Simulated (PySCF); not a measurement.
# 1,3-Dioxane (C4H8O2): electronic excitations at several levels of theory

Aim: compute the electronic excitations of 1,3-Dioxane (C4H8O2) (`C1COCOC1`) at several levels, and see how far they spread and what each costs.

Programs: PySCF 2.14.0, with density-fitted response routines of our own. Each step states its level of theory. These are calculated values for one molecule in the gas phase, unless marked as measured. Atoms count from 0, in the outputs and in this text.

**The experiment to reproduce.**

From NIST CCCBDB Release 22 (SRD 101), experimental dipoles, for the gas: dipole moment 2.06 D.

The runs below are set against these values where they give the same quantity.

**1. The starting structure**

14 atoms, charge 0, multiplicity 1; geometry from: MMFF94s. The atoms were then displaced at random by about 0.03 Å, so the start is not that level's minimum.

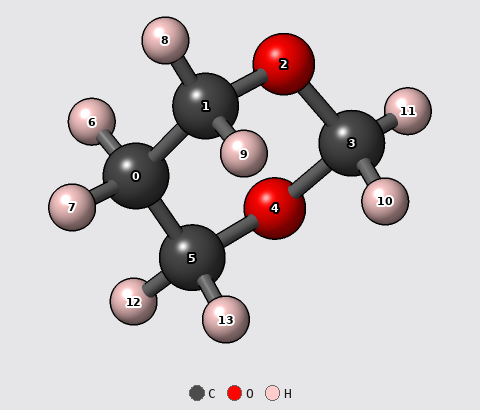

As it starts; carbon dark grey, oxygen red, hydrogen pink, atoms numbered.

**2. Relaxing the molecule at PBE0-D3(BJ)/def2-SVP**

The job: settings as JSON, then the geometry in Å.

```
{"job": {"xc": "PBE0", "basis": "def2-SVP", "d3": "d3bj", "grid": 1, "shake": 0.03, "kind": "geom"}, "charge": 0, "multiplicity": 1}
C     -1.055110     0.207570    -0.359630
C     -0.017090     1.277270    -0.159580
O      1.179800     0.745150    -0.623860
C      1.630000    -0.465550     0.054690
O      0.531220    -1.481450    -0.218200
C     -0.747890    -1.019920     0.271850
H     -1.200560     0.113570    -1.449990
H     -2.020680     0.674390     0.004510
H     -0.202360     2.220810    -0.664500
H      0.075380     1.562840     0.933980
H      1.624060    -0.318770     1.170130
H      2.499440    -0.843110    -0.303330
H     -1.551950    -1.777170    -0.005690
H     -0.763690    -0.939440     1.392850
```

The run is started by

```bash
$ OMP_NUM_THREADS=1 python probes_run.py task.json out
```

This one command runs all jobs of the session in turn.

Output:

```text
step   0  E = -307.06635963  max force = 0.157850
step   1  E = -307.09797795  max force = 0.023198
step   2  E = -307.10303903  max force = 0.010352
step   3  E = -307.10359805  max force = 0.004173
step   4  E = -307.10372013  max force = 0.001650
step   5  E = -307.10375834  max force = 0.001267
step   6  E = -307.10377995  max force = 0.000815
step   7  E = -307.10378467  max force = 0.000353
optimisation converged
```

It took 44 s on 1 thread of Arm Neoverse V1, shared host; peak memory 0.49 GiB.

Step by step:

```
step  energy from step 0 (eV)  largest force component (eV/Å)
   0                   0.0000                          8.1170
   1                  -0.8604                          1.1929
   2                  -0.9981                          0.5323
   3                  -1.0133                          0.2146
   4                  -1.0166                          0.0848
   5                  -1.0177                          0.0652
   6                  -1.0183                          0.0419
   7                  -1.0184                          0.0182
```

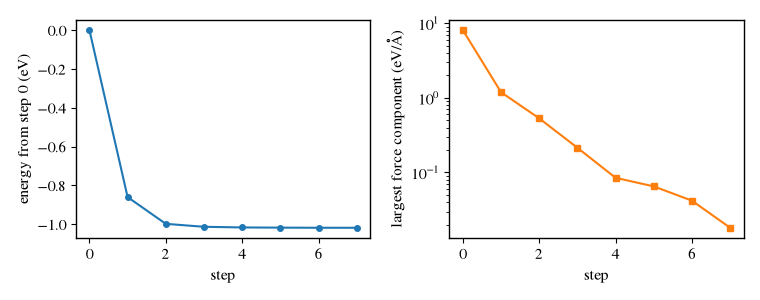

Energy and force, step by step.

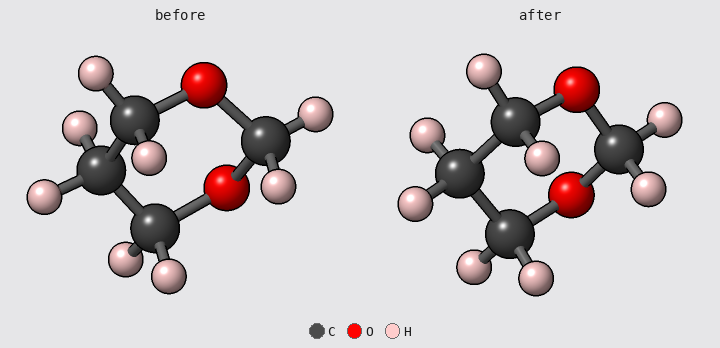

Before and after, at one scale.

Close pairs (by a distance rule), those that changed most:

```csv
bond,before (Å),after (Å),change (Å)
C3–O4,1.521,1.390,-0.131
C0–C5,1.414,1.521,+0.107
C3–H11,1.013,1.099,+0.085
O2–C3,1.459,1.390,-0.069
C5–H12,1.139,1.100,-0.039
O4–C5,1.445,1.408,-0.037
C0–H7,1.133,1.102,-0.031
C1–H9,1.134,1.111,-0.023
```

The final coordinates are the input of the step that follows.

| at the end point | value |
| --- | --- |
| point group (found at 0.08 Å tolerance) | Cs |
| rotational constants (GHz, main isotopes) | 5.061, 4.870, 2.788 |
| dipole moment (D) | 1.96 |

**3. Ultraviolet spectrum: HF/def2-SVPD**

The job: settings as JSON, then the geometry in Å.

```
{"job": {"kind": "uv", "xc": "HF", "basis": "def2-SVPD", "ip": true}, "charge": 0, "multiplicity": 1}
C     -1.072379     0.534056    -0.171350
C      0.261535     1.259736    -0.070709
O      1.270258     0.523849    -0.720580
C      1.365903    -0.766560    -0.212204
O      0.195206    -1.500379    -0.362458
C     -0.883433    -0.896010     0.311233
H     -1.397268     0.519767    -1.223982
H     -1.846136     1.050904     0.418656
H      0.227254     2.251756    -0.543597
H      0.530334     1.405417     0.997870
H      1.642888    -0.722295     0.868481
H      2.153501    -1.284858    -0.776303
H     -1.771440    -1.516053     0.121627
H     -0.695637    -0.903148     1.406548
```

Method: TDDFT HF/def2-SVPD, vertical, gas phase, core orbitals frozen in the response.

Output:

```text
final grid: 110224 points
cycle   1  E = -305.4917076501  dE =  1.401e+00  |g| = 7.274e-01  |ddm| = 4.655e+00
cycle   2  E = -305.5934799390  dE = -1.018e-01  |g| = 3.830e-01  |ddm| = 1.317e+00
cycle   3  E = -305.6212464062  dE = -2.777e-02  |g| = 7.051e-02  |ddm| = 6.193e-01
cycle   4  E = -305.6227109435  dE = -1.465e-03  |g| = 1.604e-02  |ddm| = 1.379e-01
cycle   5  E = -305.6227885361  dE = -7.759e-05  |g| = 3.933e-03  |ddm| = 3.418e-02
cycle   6  E = -305.6227945088  dE = -5.973e-06  |g| = 9.742e-04  |ddm| = 1.032e-02
cycle   7  E = -305.6227950659  dE = -5.570e-07  |g| = 2.687e-04  |ddm| = 3.422e-03
cycle   8  E = -305.6227951034  dE = -3.752e-08  |g| = 8.463e-05  |ddm| = 7.339e-04
cycle   9  E = -305.6227951068  dE = -3.399e-09  |g| = 1.601e-05  |ddm| = 2.374e-04
cycle  10  E = -305.6227951069  dE = -1.539e-10  |g| = 4.076e-06  |ddm| = 5.887e-05
converged SCF energy = -305.6227951069

Static polarisability (au): isotropic 51.094, principal 46.957 51.598 54.728

Singlet excitations
state   eV       nm        f      main configurations
  1   9.6450    128.5   0.05229   H-1->L 0.54, H->L 0.10, H-1->L+2 0.09
  2   9.6499    128.5   0.01314   H->L 0.61, H-1->L+1 0.10, H-1->L 0.09
  3  10.1616    122.0   0.00235   H-1->L+1 0.26, H-3->L 0.23, H->L+2 0.14
  4  10.2444    121.0   0.02961   H-1->L+2 0.51, H-2->L 0.14
  5  10.3555    119.7   0.00573   H->L+3 0.55, H-1->L+5 0.14
  6  10.3926    119.3   0.23862   H-1->L+3 0.65
  7  10.4305    118.9   0.00771   H->L+1 0.57
  8  10.5555    117.5   0.00007   H->L+2 0.51, H-1->L+1 0.16
  9  10.7478    115.4   0.01143   H->L+5 0.35, H->L+1 0.17
 10  10.8916    113.8   0.01567   H-1->L+5 0.32, H->L+2 0.16, H->L+3 0.12

Triplet excitations (Tamm-Dancoff, eV): 9.0161 9.3082 9.6252 9.6620
Vertical ionisation energy (delta-SCF) = 9.9333 eV
```

Wall time 23 s (1 thread of Arm Neoverse V1, shared host); peak memory 0.71 GiB.

Frontier orbitals and where they lie:

```
orbital      eV                       atoms
 HOMO−3  -13.17   O2 22 %, O4 20 %, C5 14 %
 HOMO−2  -13.15   O4 16 %, C3 15 %, O2 14 %
 HOMO−1  -11.79   O4 26 %, O2 23 %, C3 10 %
   HOMO  -11.74   O2 28 %, O4 26 %, C0 15 %
   LUMO    2.62   C0 13 %, C5 12 %, C1 12 %
 LUMO+1    3.22   C1 13 %, C5 13 %, H8 13 %
 LUMO+2    3.31  C3 15 %, H10 13 %, H7 11 %
```

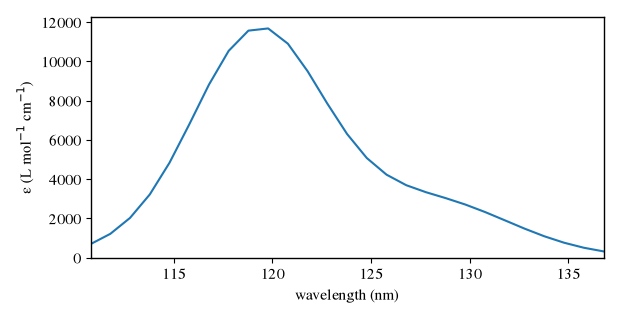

Absorption spectrum: each of the 10 states is a Gaussian band of 0.4 eV half-width at 1/e. Beyond the last state computed it falls off for lack of states.

Ground-state properties from the same run:

```
           property  computed  measured
  dipole moment (D)      2.29      2.06
polarisability (Å³)      7.57         –
 HOMO–LUMO gap (eV)     14.37         –
      −ε(HOMO) (eV)     11.74         –
```

Measured: gas; NIST CCCBDB Release 22 (SRD 101), experimental dipoles.

**4. Excited states and response: LDA/def2-SVPD**

Settings changed since step 3:

```diff
@@ -1,2 +1,2 @@
-{"job": {"kind": "uv", "xc": "HF", "basis": "def2-SVPD", "ip": true}, "charge": 0, "multiplicity": 1}
+{"job": {"kind": "uv", "xc": "LDA", "basis": "def2-SVPD", "ip": true}, "charge": 0, "multiplicity": 1}
 C     -1.072379     0.534056    -0.171350
```

Method: TDDFT LDA/def2-SVPD, vertical, gas phase, core orbitals frozen in the response.

Output:

```text
coarse grid: 11480 points
cycle   1  E = -304.7415627834  dE =  6.840e-01  |g| = 7.702e-01  |ddm| = 5.329e+00
cycle   2  E = -304.3509594632  dE =  3.906e-01  |g| = 1.598e+00  |ddm| = 2.994e+00
cycle   3  E = -304.8612410645  dE = -5.103e-01  |g| = 1.530e-01  |ddm| = 2.300e+00
cycle   4  E = -304.8653924099  dE = -4.151e-03  |g| = 6.965e-02  |ddm| = 3.001e-01
cycle   5  E = -304.8664834628  dE = -1.091e-03  |g| = 1.892e-02  |ddm| = 1.040e-01
cycle   6  E = -304.8665641548  dE = -8.069e-05  |g| = 2.649e-03  |ddm| = 3.640e-02
cycle   7  E = -304.8665655478  dE = -1.393e-06  |g| = 1.049e-03  |ddm| = 5.277e-03
final grid: 110224 points
cycle   8  E = -304.9457847827  dE = -7.405e-05  |g| = 3.548e-03  |ddm| = 1.366e-01
cycle   9  E = -304.9457789214  dE =  5.861e-06  |g| = 6.556e-03  |ddm| = 1.094e-02
cycle  10  E = -304.9457872555  dE = -8.334e-06  |g| = 7.485e-04  |ddm| = 6.816e-03
cycle  11  E = -304.9457873548  dE = -9.935e-08  |g| = 3.179e-04  |ddm| = 1.407e-03
cycle  12  E = -304.9457873752  dE = -2.038e-08  |g| = 1.032e-04  |ddm| = 4.427e-04
cycle  13  E = -304.9457873770  dE = -1.821e-09  |g| = 3.972e-05  |ddm| = 1.633e-04
cycle  14  E = -304.9457873773  dE = -3.050e-10  |g| = 5.466e-06  |ddm| = 4.565e-05
converged SCF energy = -304.9457873773

Static polarisability (au): isotropic 58.795, principal 54.285 59.371 62.729

Singlet excitations
state   eV       nm        f      main configurations
  1   6.4018    193.7   0.00037   H->L 0.99
  2   6.5106    190.4   0.02290   H-1->L 0.99
  3   6.9630    178.1   0.00136   H->L+1 1.00
  4   7.1005    174.6   0.12000   H-1->L+1 0.96
  5   7.1478    173.5   0.00826   H->L+2 0.98
  6   7.1817    172.6   0.00514   H->L+3 0.99
  7   7.2313    171.5   0.01646   H-1->L+2 0.99
  8   7.2842    170.2   0.04572   H-1->L+3 0.98
  9   7.5736    163.7   0.01037   H->L+4 0.97
 10   7.6487    162.1   0.00419   H-1->L+4 0.95

Triplet excitations (Tamm-Dancoff, eV): 6.3021 6.3517 6.9214 6.9395
Vertical ionisation energy (delta-SCF) = 9.7386 eV
```

Run time: 95 s. Hardware: 1 thread of Arm Neoverse V1, shared host; peak memory 0.57 GiB.

This run: HOMO -6.35 eV, LUMO -0.01 eV; lowest singlet 6.40 eV.

**5. Ultraviolet spectrum: PBE/def2-SVPD**

Settings changed since step 4:

```diff
@@ -1,2 +1,2 @@
-{"job": {"kind": "uv", "xc": "LDA", "basis": "def2-SVPD", "ip": true}, "charge": 0, "multiplicity": 1}
+{"job": {"kind": "uv", "xc": "PBE", "basis": "def2-SVPD", "ip": true}, "charge": 0, "multiplicity": 1}
 C     -1.072379     0.534056    -0.171350
```

With the program's defaults for keys left out, this is: TDDFT PBE/def2-SVPD, vertical, gas phase, core orbitals frozen in the response.

Output:

```text
coarse grid: 11480 points
cycle   1  E = -306.8960189128  dE =  6.864e-01  |g| = 7.652e-01  |ddm| = 5.275e+00
cycle   2  E = -306.5276145743  dE =  3.684e-01  |g| = 1.556e+00  |ddm| = 3.189e+00
cycle   3  E = -307.0120821914  dE = -4.845e-01  |g| = 1.479e-01  |ddm| = 2.528e+00
cycle   4  E = -307.0160637908  dE = -3.982e-03  |g| = 6.441e-02  |ddm| = 2.990e-01
cycle   5  E = -307.0170105200  dE = -9.467e-04  |g| = 1.831e-02  |ddm| = 9.796e-02
cycle   6  E = -307.0170864166  dE = -7.590e-05  |g| = 2.663e-03  |ddm| = 3.408e-02
cycle   7  E = -307.0170878916  dE = -1.475e-06  |g| = 9.845e-04  |ddm| = 5.155e-03
final grid: 110224 points
cycle   8  E = -307.0934422579  dE = -2.847e-05  |g| = 1.997e-02  |ddm| = 1.565e-01
cycle   9  E = -307.0932304265  dE =  2.118e-04  |g| = 3.904e-02  |ddm| = 5.665e-02
cycle  10  E = -307.0935173479  dE = -2.869e-04  |g| = 2.365e-03  |ddm| = 3.970e-02
cycle  11  E = -307.0935187859  dE = -1.438e-06  |g| = 4.244e-04  |ddm| = 3.580e-03
cycle  12  E = -307.0935188251  dE = -3.924e-08  |g| = 8.955e-05  |ddm| = 9.238e-04
cycle  13  E = -307.0935188265  dE = -1.348e-09  |g| = 5.074e-05  |ddm| = 1.933e-04
cycle  14  E = -307.0935188269  dE = -4.563e-10  |g| = 1.532e-05  |ddm| = 6.242e-05
converged SCF energy = -307.0935188269

Static polarisability (au): isotropic 58.099, principal 53.480 58.693 62.123

Singlet excitations
state   eV       nm        f      main configurations
  1   6.2912    197.1   0.00030   H->L 1.00
  2   6.4463    192.3   0.01751   H-1->L 0.99
  3   6.8713    180.4   0.00143   H->L+1 1.00
  4   7.0059    177.0   0.00436   H->L+2 0.99
  5   7.0674    175.4   0.10171   H-1->L+1 0.95
  6   7.0750    175.2   0.00499   H->L+3 0.99
  7   7.1320    173.8   0.01352   H-1->L+2 0.99
  8   7.2292    171.5   0.05502   H-1->L+3 0.97
  9   7.5768    163.6   0.01094   H->L+4 0.97
 10   7.6802    161.4   0.00054   H-1->L+4 0.83, H-2->L 0.10

Triplet excitations (Tamm-Dancoff, eV): 6.1867 6.2879 6.8180 6.8673
```

It took 3.1 min on 1 thread of Arm Neoverse V1, shared host; peak memory 0.56 GiB.

This run: HOMO -6.19 eV, LUMO 0.05 eV; lowest singlet 6.29 eV.

(Part 1 of 2 ends here.)
